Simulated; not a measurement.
System: ZnH$_{6}$, space group Pm-3m (No. 221), 7 atoms in the cell.

```cif
data_structure
_symmetry_space_group_name_H-M 'P 1'
_symmetry_Int_Tables_number 1
_cell_length_a 5.7240
_cell_length_b 5.7240
_cell_length_c 5.7240
_cell_angle_alpha 90.000
_cell_angle_beta 90.000
_cell_angle_gamma 90.000
_cell_volume 187.54
loop_
_atom_site_label
_atom_site_type_symbol
_atom_site_fract_x
_atom_site_fract_y
_atom_site_fract_z
_atom_site_occupancy
Zn1 Zn 0.00000 0.00000 0.00000 1
H1 H 0.06553 0.50000 0.50000 1
H2 H 0.50000 0.50000 0.93447 1
H3 H 0.50000 0.50000 0.06553 1
H4 H 0.50000 0.06553 0.50000 1
H5 H 0.50000 0.93447 0.50000 1
H6 H 0.93447 0.50000 0.50000 1
```

DFT PBE, scalar-relativistic, plane waves, PAW, no spin polarisation, 4×4×4 k mesh.

What will the band structure look like? The path is Γ–X–M–Γ–R–X|R–M.

The bands leave a gap. The gap along this path is 4.14 eV and direct: both edges lie at R. The top valence level at R is a single band, not degenerate (spin aside). The top valence band spans 0.2 eV and the lowest conduction band 0.7 eV. The direct gaps are 4.56 eV at M, 4.14 eV at R and 4.67 eV at X.

The structure is an invented one, so it need not be a known or stable phase.

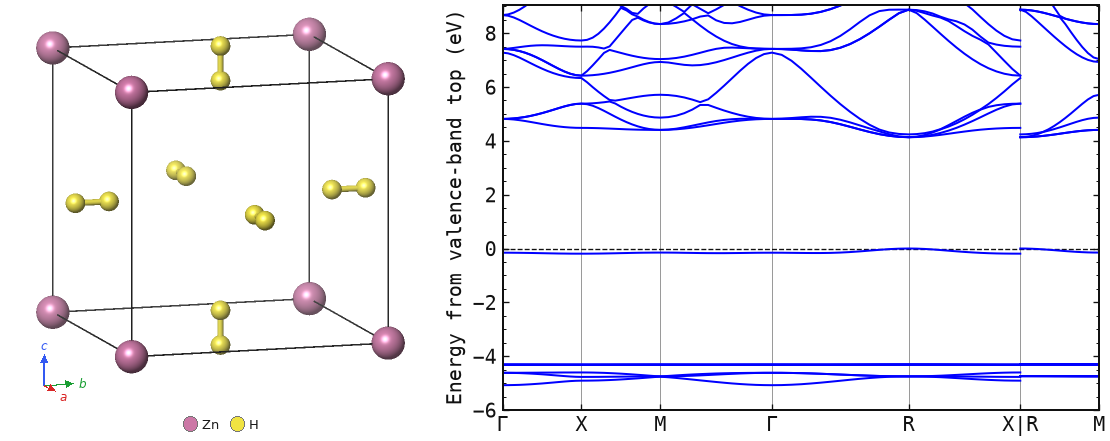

Band structure, beside the structure. Energies are counted from the top of the valence band.

Cost: the PBE single point behind this (7 atoms in its input) needed 68 s of wall time on one thread of Arm Neoverse V1, with a peak memory of 0.46 GiB. Launch command: `dft run input.yaml --threads 1 --pin off --max-ram 2048MiB --backend cpu --events-out ev --progress --plain --runs-dir out`. The host was shared, and the program was a development build.
